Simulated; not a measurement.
## Na_i (void) in MgF2 (P4_2/mnm), charge 0

Aim: the structure, spin and electronic states of Na_i (void) in MgF2 (P4_2/mnm) with charge 0. The model is a cell of 72 host atoms with 1 Na put in.

Method: plane-wave PAW DFT, PBEsol; relaxation and single points of a defect supercell.

## 1. Set-up

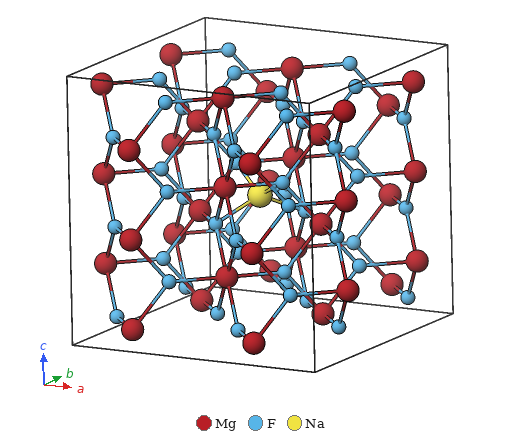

The starting structure, seen slightly off an axis (magnesium red, fluorine blue, sodium yellow). Some periodic images of atoms are drawn too.

The cell holds 73 atoms: 24 Mg, 48 F and 1 Na. Cell: a = 9.279 Å, b = 9.279 Å, c = 9.191 Å, α = 90.0°, β = 90.0°, γ = 90.0°. It derives from MgF2 (space group P4_2/mnm). Nearest the centre at fractional (0.000, 0.250, 0.250): Na73 at 0.00 Å, F6 at 1.84 Å, F45 at 1.84 Å, F40 at 1.84 Å, F11 at 1.84 Å, Mg26 at 2.44 Å, Mg8 at 2.44 Å, Mg37 at 2.44 Å.

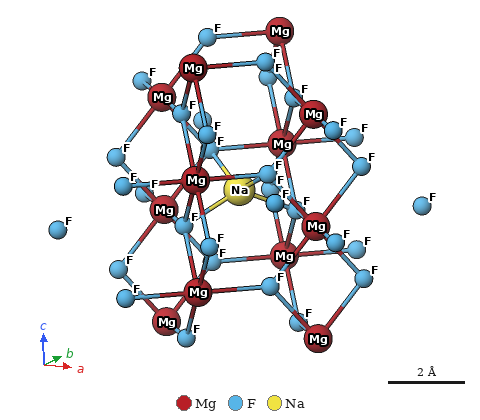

The atoms within 5 Å of the centre. Bonds to atoms that aren't drawn are left out.

Structure file:

```xyz
73
Lattice="9.2787 0.0000 0.0000 0.0000 9.2787 0.0000 0.0000 0.0000 9.1909" Properties=species:S:1:pos:R:3 pbc="T T T"
Mg    2.3197    2.3197    1.5318
Mg    0.0000    0.0000    0.0000
F     3.2315    3.2315    0.0000
F     3.7276    0.9118    1.5318
F     1.4079    1.4079    0.0000
F     0.9118    3.7276    1.5318
Mg    2.3197    2.3197    4.5955
Mg    0.0000    0.0000    3.0636
F     3.2315    3.2315    3.0636
F     3.7276    0.9118    4.5955
F     1.4079    1.4079    3.0636
F     0.9118    3.7276    4.5955
Mg    2.3197    2.3197    7.6591
Mg    0.0000    0.0000    6.1273
F     3.2315    3.2315    6.1273
F     3.7276    0.9118    7.6591
F     1.4079    1.4079    6.1273
F     0.9118    3.7276    7.6591
Mg    2.3197    6.9591    1.5318
Mg    0.0000    4.6394    0.0000
F     3.2315    7.8709    0.0000
F     3.7276    5.5512    1.5318
F     1.4079    6.0472    0.0000
F     0.9118    8.3669    1.5318
Mg    2.3197    6.9591    4.5955
Mg    0.0000    4.6394    3.0636
F     3.2315    7.8709    3.0636
F     3.7276    5.5512    4.5955
F     1.4079    6.0472    3.0636
F     0.9118    8.3669    4.5955
Mg    2.3197    6.9591    7.6591
Mg    0.0000    4.6394    6.1273
F     3.2315    7.8709    6.1273
F     3.7276    5.5512    7.6591
F     1.4079    6.0472    6.1273
F     0.9118    8.3669    7.6591
Mg    6.9591    2.3197    1.5318
Mg    4.6394    0.0000    0.0000
F     7.8709    3.2315    0.0000
F     8.3669    0.9118    1.5318
F     6.0472    1.4079    0.0000
F     5.5512    3.7276    1.5318
Mg    6.9591    2.3197    4.5955
Mg    4.6394    0.0000    3.0636
F     7.8709    3.2315    3.0636
F     8.3669    0.9118    4.5955
F     6.0472    1.4079    3.0636
F     5.5512    3.7276    4.5955
Mg    6.9591    2.3197    7.6591
Mg    4.6394    0.0000    6.1273
F     7.8709    3.2315    6.1273
F     8.3669    0.9118    7.6591
F     6.0472    1.4079    6.1273
F     5.5512    3.7276    7.6591
Mg    6.9591    6.9591    1.5318
Mg    4.6394    4.6394    0.0000
F     7.8709    7.8709    0.0000
F     8.3669    5.5512    1.5318
F     6.0472    6.0472    0.0000
F     5.5512    8.3669    1.5318
Mg    6.9591    6.9591    4.5955
Mg    4.6394    4.6394    3.0636
F     7.8709    7.8709    3.0636
F     8.3669    5.5512    4.5955
F     6.0472    6.0472    3.0636
F     5.5512    8.3669    4.5955
Mg    6.9591    6.9591    7.6591
Mg    4.6394    4.6394    6.1273
F     7.8709    7.8709    6.1273
F     8.3669    5.5512    7.6591
F     6.0472    6.0472    6.1273
F     5.5512    8.3669    7.6591
Na    0.0000    2.3197    2.2977
```

Known beforehand: the electronic dielectric constant, (2.03, 2.03, 2.06), and the static one, (5.73, 5.73, 4.84), from a response run on this crystal (DFPT, PBEsol) at that run's own cell.

The cell's shortest repeat is 9.2 Å.

The total moment is held at 1 μB.

## 2. Relaxation, PBEsol

Random displacements of about 0.05 Å break the site symmetry at the start, so that the relaxation can reach a distorted minimum if there is one. Forces are taken at one point at (¼, ¼, ¼). The electron count is odd, so at least one spin is unpaired; this run locks the moment at 1 μB.

q0_M1.relax/input.yaml

```yaml
crystal:
  lattice:
    - [4.63936861, 0.0, 0.0]
    - [0.0, 4.63936861, 0.0]
    - [0.0, 0.0, 3.06364118]
  atoms:
    - { symbol: Mg, position: [0.5, 0.5, 0.5] }
    - { symbol: Mg, position: [0.0, 0.0, 0.0] }
    - { symbol: F, position: [0.69653738, 0.69653738, 0.0] }
    - { symbol: F, position: [0.80346262, 0.19653738, 0.5] }
    - { symbol: F, position: [0.30346262, 0.30346262, 0.0] }
    - { symbol: F, position: [0.19653738, 0.80346262, 0.5] }
  supercell: [2, 2, 3]
  defects: [{ interstitial: { symbol: Na, position: [0.0, 0.25, 0.25] } }]
basis:
  ecutwfc: 420
  xc_grid: 2
hamiltonian:
  xc: pbesol
  pseudopotentials: { kind: paw, paw: { folder: soft_1 }, xc_functional: pbe }
kpoints:
  mp_grid: { grid: [1, 1, 1], shift: [0.25, 0.25, 0.25] }
magnetization:
  spin_polarized: true
  initial_magnetization: 1
  spin_locking: { lock_magnetization: hard }
scf:
  occupations: { method: fixed }
  max_iter: 80
output:
  forces: true
  charged_corrections: { epsilon: [2.03, 2.03, 2.06], static_epsilon: [5.73, 5.73, 4.84] }
relax:
  f_tol: 0.02
  max_steps: 80
  random_displacement: { amplitude: 0.05, seed: 9779 }
checkpoint:
  write: "../q0_M1.relax.run"
  compress: false
  write_wavefunctions: true
  write_every: 100000
```

Started as:

```console
$ dft run input.yaml --threads 4 --pin off --max-ram 7536MiB --backend cpu --events-out ev --progress --plain --runs-dir out
```

Numbers of over 12 decimals in the logs are rounded to 6 here.

What it wrote:

```text
[... repeated set-up lines and file paths are left out, and long positions are rounded to six places ...]
Engine: dft, aarch64-unknown-linux-gnu
Pseudopotentials: kind: paw
Pseudopotential: Mg, paw, valence charge 10, recommended cutoff 420 eV (normal), soft_1/Mg.paw
Pseudopotential: F, paw, valence charge 7, recommended cutoff 420 eV (normal), soft_1/F.paw
Pseudopotential: Na, paw, valence charge 9, recommended cutoff 420 eV (normal), soft_1/Na.paw
Functional definition: PBEsol
  exchange = pbesol_x
  correlation = pbesol_c
Crystal: 73 atoms, lattice volume = 791.292 Å³
Basis set: ecut = 420 eV, 15483 PW (Γ), exchange–correlation on 128×128×128 points (8 copies of the dense FFT grid, shifted against one another)
Bands: 366, of which v1, the nominal top of the filled ones, is band 293 counted from 1 (292 counted from 0)
Symmetry: 1 space group operations
k-points: 1
Non-local potential: Mg, projectors of the file, l = 0: 3, l = 1: 2, l = 2: 1
Non-local potential: F, projectors of the file, l = 0: 2, l = 1: 2, l = 2: 1
Non-local potential: Na, projectors of the file, l = 0: 3, l = 1: 2, l = 2: 1
PAW form: soft (Blöchl's): semilocal exchange-correlation on the pseudo side does not see the compensation charge
PAW frozen core: Mg, regenerated for the run's functional, and the local potential with it (the file was generated under x = pbe(κ = 0.804, μ = 0.219515), c = pbe(β = 0.066725))
PAW frozen core: F, regenerated for the run's functional, and the local potential with it (the file was generated under x = pbe(κ = 0.804, μ = 0.219515), c = pbe(β = 0.066725))
PAW frozen core: Na, regenerated for the run's functional, and the local potential with it (the file was generated under x = pbe(κ = 0.804, μ = 0.219515), c = pbe(β = 0.066725))
PAW one-centre angular grid: Mg, 110 points (default); XC on 64 Gauss nodes
PAW one-centre angular grid: F, 110 points (default); XC on 64 Gauss nodes
PAW one-centre angular grid: Na, 110 points (default); XC on 64 Gauss nodes
Initial density: superposition of atomic densities (chi_scale 0.1, normalization cell, long waves kept (reshape's long-wave potential 0.55 eV rms))
Starting moments: Σ|m| = 1 μB on 73 of 73 sites
Initial wavefunctions: pseudopotential atomic-orbital guess
Functional: x = pbesol(κ = 0.804, μ = 0.123457), c = pbesol(β = 0.046)
SCF iter   1: F=—  HF=-85930.453171 eV  |F-HF|=—  |Δ(HF+E_count)|=         —  Δρ=6.15e-2 (↑6.03e-2 ↓6.15e-2)  dr2=8.42e1  dr2_m=3.94e-2  M=1.000 μB ∫|m|=1.006 μB  β_m=0.30  ethr=3.10e-3  ⟨swp⟩=5.0  Hψ=2180  notcnv=0  defer=140
preconditioner: auto → Resta (q_TF=auto, 2.594 Å⁻¹)  ε∞=3.7  [insulator: Δε(μ)=1.483 eV  Ē_g=13.748 eV  n_scr=250 (ndim 8)  ℏωp=22.4 eV  f_vac=0.004  ε∞_Penn≈3.7]
spin=Collinear: Resta preconditioning applied to the charge; magnetization (m = ρ↑ − ρ↓) channel mixes plain (no charge-response kernel on spin).
SCF iter   2: F=—  HF=-85911.195453 eV  |F-HF|=—  |Δ(HF+E_count)|=    1.93e1  Δρ=3.61e-2 (↑3.50e-2 ↓3.61e-2)  dr2=3.40e1  dr2_m=1.44e-2  M=1.000 μB ∫|m|=1.006 μB  β_m=0.50  ethr=3.10e-3  ⟨swp⟩=2.5  Hψ=1333  notcnv=0  defer=138
SCF iter   3: F=—  HF=-85901.425769 eV  |F-HF|=—  |Δ(HF+E_count)|=    9.77e0  Δρ=1.05e-2 (↑1.01e-2 ↓1.05e-2)  dr2=4.29e0  dr2_m=2.14e-3  M=1.000 μB ∫|m|=1.019 μB  β_m=0.64  ethr=3.10e-3  ⟨swp⟩=3.0  Hψ=1335  notcnv=0  defer=142
SCF iter   4: F=—  HF=-85900.281934 eV  |F-HF|=—  |Δ(HF+E_count)|=    1.14e0  Δρ=2.62e-3 (↑2.60e-3 ↓2.62e-3)  dr2=2.47e-1  dr2_m=9.39e-4  M=1.000 μB ∫|m|=1.031 μB  β_m=0.73  ethr=7.34e-4  ⟨swp⟩=2.0  Hψ=1076  notcnv=0  defer=141
SCF iter   5: F=—  HF=-85900.273200 eV  |F-HF|=—  |Δ(HF+E_count)|=   8.73e-3  Δρ=1.02e-3 (↑1.00e-3 ↓1.02e-3)  dr2=2.48e-2  dr2_m=6.58e-5  M=1.000 μB ∫|m|=1.025 μB  β_m=0.82  ethr=4.22e-5  ⟨swp⟩=2.5  Hψ=1157  notcnv=0  defer=143
SCF iter   6: F=—  HF=-85900.285503 eV  |F-HF|=—  |Δ(HF+E_count)|=   1.23e-2  Δρ=6.50e-4 (↑6.38e-4 ↓6.50e-4)  dr2=7.56e-3  dr2_m=4.59e-6  M=1.000 μB ∫|m|=1.025 μB  β_m=0.74  ethr=4.24e-6  ⟨swp⟩=2.5  Hψ=1016  notcnv=0  defer=143
SCF iter   7: F=—  HF=-85900.287449 eV  |F-HF|=—  |Δ(HF+E_count)|=   1.95e-3  Δρ=1.06e-4 (↑1.06e-4 ↓1.05e-4)  dr2=2.41e-4  dr2_m=4.43e-6  M=1.000 μB ∫|m|=1.024 μB  β_m=0.87  ethr=1.29e-6  ⟨swp⟩=2.0  Hψ=1127  notcnv=0  defer=143
SCF iter   8: F=—  HF=-85900.287778 eV  |F-HF|=—  |Δ(HF+E_count)|=   3.29e-4  Δρ=4.13e-5 (↑4.13e-5 ↓4.03e-5)  dr2=3.48e-5  dr2_m=1.30e-7  M=1.000 μB ∫|m|=1.025 μB  β_m=0.83  ethr=4.13e-8  ⟨swp⟩=2.0  Hψ=1141  notcnv=0  defer=143
SCF iter   9: F=-85900.287795 eV  HF=-85900.287796 eV  |F-HF|=4.56e-8  |Δ(HF+E_count)|=   1.76e-5  Δρ=1.62e-5 (↑1.62e-5 ↓1.36e-5)  dr2=4.48e-6  dr2_m=4.30e-8  M=1.000 μB ∫|m|=1.025 μB  ethr=1.71e-9  ⟨swp⟩=4.0  Hψ=2063  notcnv=0
SCF 1 converged in 9 iterations: F = -85900.287795 eV  dr2 = 4.48e-6
  greatest PAW one-centre occupation: 1.003 electrons in one spin orbital (limit 2), on the Na atom at site 72 (counted from 0), in its partial waves of l = 1
relax step   1: F+E_penalty+E_count = -85900.28779547 eV  Δ(F+E_penalty+E_count) = +0.000e0 eV  max|allowed force component| = 2.247e0 eV/Å  Δτ_max = 0.0000 Å  (9 SCF iters, dr2 threshold 1.00e-5 eV, accepted)
[... the SCF cycles and remarks between the steps are left out from here to the last step ...]
relax step   2: F+E_penalty+E_count = -85901.66319422 eV  Δ(F+E_penalty+E_count) = -1.375e0 eV  max|allowed force component| = 1.468e0 eV/Å  Δτ_max = 0.0716 Å  (5 SCF iters, dr2 threshold 1.00e-4 eV, accepted)
relax step   3: F+E_penalty+E_count = -85903.03856645 eV  Δ(F+E_penalty+E_count) = -1.375e0 eV  max|allowed force component| = 2.744e-1 eV/Å  Δτ_max = 0.2000 Å  (6 SCF iters, dr2 threshold 1.00e-4 eV, accepted)
relax step   4: F+E_penalty+E_count = -85903.13730729 eV  Δ(F+E_penalty+E_count) = -9.874e-2 eV  max|allowed force component| = 2.413e-1 eV/Å  Δτ_max = 0.2000 Å  (7 SCF iters, dr2 threshold 4.70e-6 eV, accepted)
relax step   5: F+E_penalty+E_count = -85903.19148532 eV  Δ(F+E_penalty+E_count) = -5.418e-2 eV  max|allowed force component| = 1.119e-1 eV/Å  Δτ_max = 0.2000 Å  (7 SCF iters, dr2 threshold 3.64e-6 eV, accepted)
relax step   6: F+E_penalty+E_count = -85903.22024389 eV  Δ(F+E_penalty+E_count) = -2.876e-2 eV  max|allowed force component| = 1.735e-2 eV/Å  Δτ_max = 0.1710 Å  (7 SCF iters, dr2 threshold 2.69e-6 eV, accepted)
relax step   7: F+E_penalty+E_count = -85903.22024416 eV  Δ(F+E_penalty+E_count) = -2.679e-7 eV  max|allowed force component| = 1.726e-2 eV/Å  Δτ_max = 0.0000 Å  (3 SCF iters, accepted)
SCF iter   1: F=—  HF=-85903.222166 eV  |F-HF|=—  |Δ(HF+E_count)|=         —  Δρ=7.22e-4 (↑7.01e-4 ↓7.22e-4)  dr2=8.50e-3  dr2_m=4.30e-6  M=1.000 μB ∫|m|=1.018 μB  β_m=0.30  ethr=1.55e-5  ⟨swp⟩=5.0  Hψ=1371  notcnv=0  defer=143
SCF iter   2: F=—  HF=-85903.220654 eV  |F-HF|=—  |Δ(HF+E_count)|=   1.51e-3  Δρ=5.19e-4 (↑5.03e-4 ↓5.19e-4)  dr2=4.53e-3  dr2_m=1.86e-6  M=1.000 μB ∫|m|=1.018 μB  β_m=0.65  ethr=1.45e-6  ⟨swp⟩=2.0  Hψ=1080  notcnv=0  defer=142
SCF iter   3: F=—  HF=-85903.218918 eV  |F-HF|=—  |Δ(HF+E_count)|=   1.74e-3  Δρ=5.33e-5 (↑5.13e-5 ↓5.33e-5)  dr2=6.26e-5  dr2_m=9.68e-8  M=1.000 μB ∫|m|=1.018 μB  β_m=0.62  ethr=7.74e-7  ⟨swp⟩=3.0  Hψ=1138  notcnv=0  defer=143
SCF iter   4: F=—  HF=-85903.220802 eV  |F-HF|=—  |Δ(HF+E_count)|=   1.88e-3  Δρ=2.25e-5 (↑2.23e-5 ↓2.25e-5)  dr2=9.50e-6  dr2_m=3.67e-8  M=1.000 μB ∫|m|=1.018 μB  β_m=0.74  ethr=1.07e-8  ⟨swp⟩=2.0  Hψ=986  notcnv=0  defer=137
SCF iter   5: F=—  HF=-85903.220804 eV  |F-HF|=—  |Δ(HF+E_count)|=   1.74e-6  Δρ=5.72e-6 (↑5.55e-6 ↓5.72e-6)  dr2=1.13e-6  dr2_m=2.04e-9  M=1.000 μB ∫|m|=1.018 μB  β_m=0.83  ethr=1.62e-9  ⟨swp⟩=2.5  Hψ=1106  notcnv=0  defer=137
SCF iter   6: F=-85903.220804 eV  HF=-85903.220804 eV  |F-HF|=5.84e-9  |Δ(HF+E_count)|=   1.49e-7  Δρ=1.46e-6 (↑1.46e-6 ↓1.46e-6)  dr2=6.20e-8  dr2_m=1.32e-10  M=1.000 μB ∫|m|=1.018 μB  ethr=1.71e-11  ⟨swp⟩=3.0  Hψ=2548  notcnv=0
SCF 8 converged in 6 iterations: F = -85903.220804 eV  dr2 = 6.20e-8
relax step   8: F+E_penalty+E_count = -85903.22080424 eV  Δ(F+E_penalty+E_count) = -5.601e-4 eV  max|allowed force component| = 4.315e-3 eV/Å  Δτ_max = 0.0270 Å  (6 SCF iters, accepted)
NSCF: frozen V_eff on 1 k-points
the band table was solved once a step of the walk had ended and its energy, with any forces and stress, was formed, with the checks that follow a solve (2962 applications of the Hamiltonian). They found nothing against the state; [...]
SCF converged after 6 iterations
Stability checked in part: among states of this total moment the steps that led to this state did not find it unstable. No probe was made; neither looks for a lower state of another moment (fixed_total_moment; see scf.lower_state_search)
Magnetization: 1.0000 μB (293.0000 up, 292.0000 down)
Absolute magnetization: 1.0205 μB (∫|ρ↑−ρ↓|, with the PAW one-centre terms)
Spin contamination: 0.0002 ħ² per cell (⟨S²⟩ above its minimum at these occupations)
Per-site moments (μB) at R_I (Å): [(0.00550425, 0.792954), (0.00470602, 0.803874), (0.00275857, 0.798003), [... 70 left out ...]
Free energy (F): -85903.220804 eV
Harris-Foulkes:  -85903.220804 eV  (|F-HF|=5.84e-9)
Internal energy: -85903.220804 eV  (E = F + TS)
E sigma→0 (E₀):  -85903.220804 eV
Fermi energy:    9.705573 (↑ 9.705573, ↓ 2.298356) eV
--- Per-component energies (eV) ---
  E_band       = -9976.870267
  E_kinetic    = 11374.898536
  E_local      = -67156.274938  (includes V_loc(G=0)·N_el)
  E_nonlocal   = 9168.105411
  E_hartree    = 23431.370267
  E_xc         = -4349.542260
  E_vxc        = -5618.689883  (∫ρ·V_xc dr)
  E_paw        = -16757.300602  (= ΣΔE_a)
  E_vpaw       = -4607.681596  (= ΣTr[D̂ρ^β])
  E_aug_tail   = 0.029424  (compensation charges beyond the density's cutoff)
  E_ewald      = -41618.011280
  E_core_change = 3.504637  (= ΣΔE_core)
  E_smearing   = -0.000000  (= −TS)
  E_closure    = 0.000000  (closes the sum)
  Σ components = -85903.220804   (vs F -85903.220804, Δ=0.00e0)
--- Forces (eV/Å), atoms counted from 1 ---
  atom   1  Mg    -0.00362698     0.00059436     0.00044858
  atom   2  Mg     0.00091186    -0.00131628     0.00214178
  [... 3 atoms left out ...]
  atom   6  F     -0.00134134    -0.00131595     0.00124825
  [... 1 atom left out ...]
  atom   8  Mg     0.00063033     0.00294360    -0.00121724
  [... 2 atoms left out ...]
  atom  11  F      0.00101380    -0.00165836     0.00231513
  atom  12  F     -0.00163857     0.00075040    -0.00059446
  [... 13 atoms left out ...]
  atom  26  Mg    -0.00095844    -0.00275762    -0.00070602
  [... 10 atoms left out ...]
  atom  37  Mg     0.00431482    -0.00059852     0.00092521
  [... 2 atoms left out ...]
  atom  40  F      0.00115703     0.00040508     0.00105906
  [... 4 atoms left out ...]
  atom  45  F     -0.00008021     0.00254142     0.00234600
  [... 27 atoms left out ...]
  atom  73  Na    -0.00080964    -0.00037175    -0.00231983
  max |Σ_I F_I| component: 2.49e-4 eV/Å
--- Band table (eV) ---
  k-point 0 ↑: bands = ["-68.4510", "-68.4508", "-68.2179", "-68.2176", [... 358 left out ...] "17.9547", "17.9988", "18.0624", "18.0961"]
  k-point 0 ↓: bands = ["-68.4447", "-68.4444", "-68.2127", "-68.2124", [... 358 left out ...] "18.0107", "18.0628", "18.1223", "18.1577"]
--- Relaxed structure (8 steps of the walk, 8 accepted, 0 SCFs on fresh bases) ---
  F+E_penalty+E_count = -85903.22080424 eV   max|allowed force component| = 4.315e-3 eV/Å
  atoms:
    - { symbol: Mg, position: [0.280347, 0.259158, 0.166942] }
    - { symbol: Mg, position: [-0.000874, -0.013407, -0.003515] }
    [... 3 atoms left out ...]
    - { symbol: F, position: [0.123000, 0.428900, 0.166930] }
    [... 1 atom left out ...]
    - { symbol: Mg, position: [-0.000835, -0.013537, 0.337390] }
    [... 2 atoms left out ...]
    - { symbol: F, position: [0.149099, 0.156417, 0.322636] }
    - { symbol: F, position: [0.097372, 0.403456, 0.495657] }
    [... 13 atoms left out ...]
    - { symbol: Mg, position: [-0.000645, 0.513964, 0.337397] }
    [... 10 atoms left out ...]
    - { symbol: Mg, position: [0.718160, 0.241291, 0.166902] }
    [... 2 atoms left out ...]
    - { symbol: F, position: [0.875529, 0.071563, 0.166928] }
    [... 4 atoms left out ...]
    - { symbol: F, position: [0.849428, 0.344067, 0.322644] }
    [... 27 atoms left out ...]
    - { symbol: Na, position: [-0.000733, 0.250230, 0.167072] }
```

Elapsed: 3.7 min, on 4 threads of Arm Neoverse V1, shared host; peak memory 3.2 GiB; 14 min of CPU time.

Relaxation path:

| step | energy less that of the first step (eV) | largest force component (eV/Å) |
| --- | --- | --- |
| 1 | 0.0000 | 2.2472 |
| 2 | -1.3754 | 1.4684 |
| 3 | -2.7508 | 0.2744 |
| 4 | -2.8495 | 0.2413 |
| 5 | -2.9037 | 0.1119 |
| 6 | -2.9324 | 0.0174 |
| 7 | -2.9324 | 0.0173 |
| 8 | -2.9330 | 0.0043 |

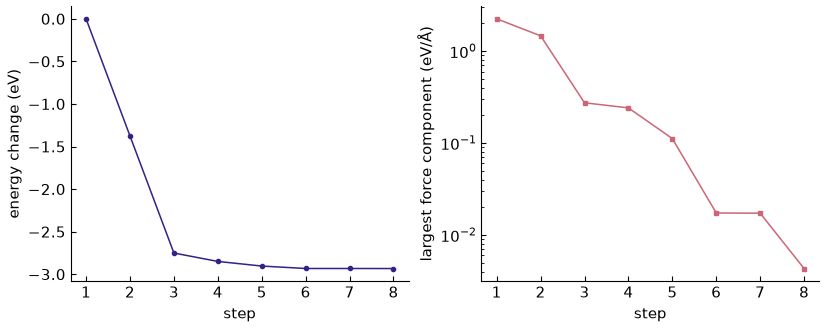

Energy and largest force along the relaxation.

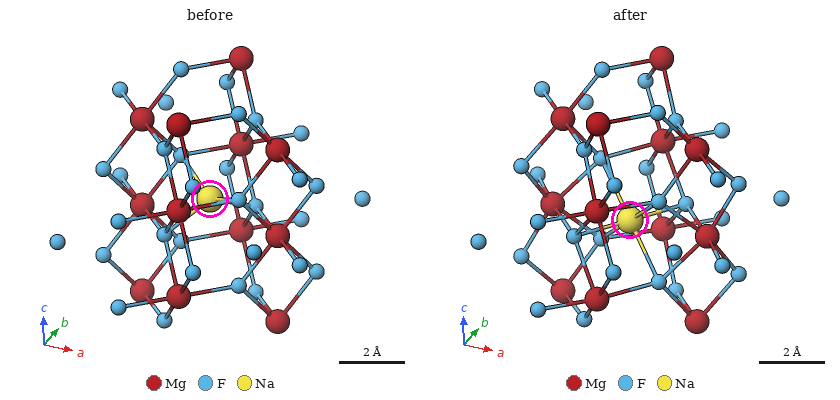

Before and after: the atoms that start within 5 Å of the centre. Na73, which moves most, is ringed if it is among them. Bonds to atoms that aren't drawn are left out.

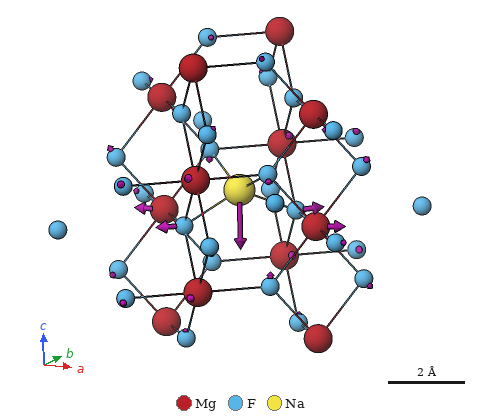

Displacements in the relaxation from the typed sites near the centre, exaggerated, the mean shift taken out; the longest in the cell stands for 0.75 Å. Bonds to atoms that aren't drawn are left out.

The atoms that moved most (Å, from the sites as typed, ahead of the random displacement, the mean shift of all atoms taken out):

| atom | dx | dy | dz | length |
| --- | --- | --- | --- | --- |
| Na73 | 0.000 | 0.000 | -0.754 | 0.754 |
| F6 | 0.236 | 0.250 | 0.010 | 0.344 |
| F40 | -0.236 | -0.250 | 0.010 | 0.344 |
| Mg37 | -0.289 | -0.083 | 0.010 | 0.300 |
| Mg1 | 0.288 | 0.083 | 0.010 | 0.300 |
| Mg8 | -0.001 | -0.128 | 0.045 | 0.135 |
| Mg26 | 0.001 | 0.128 | 0.045 | 0.135 |
| Mg20 | 0.001 | 0.127 | -0.024 | 0.129 |

The largest force component ends at 0.0043 eV/Å, within the tolerance of 0.02 eV/Å. The energy fell by 2.93 eV, counted from the randomly displaced start.

Neighbours of Na73 at the end:

| atom | distance (Å) |
| --- | --- |
| F40 | 2.017 |
| F6 | 2.017 |
| F11 | 2.176 |
| F45 | 2.176 |
| F39 | 2.177 |
| F5 | 2.178 |
| Mg1 | 2.609 |
| Mg37 | 2.610 |

(Part 1 of 2 ends here.)

[Logs are printed without paths, hosts, clocks, repeated set-up lines and the standing remarks that a program may print on its own settings, such as how far it seeks lower states.]

[Hosts, paths, dates, database ids (printed as entryN), source tags and the programs' standing remarks are cut or masked in the printed files.]

[A defect's name tells the site on which it was built; relaxed atoms can leave that site.]

[For some hosts the program warned that the k-mesh of the response run may be too coarse for force constants and the static dielectric constant; such warnings are not shown here.]
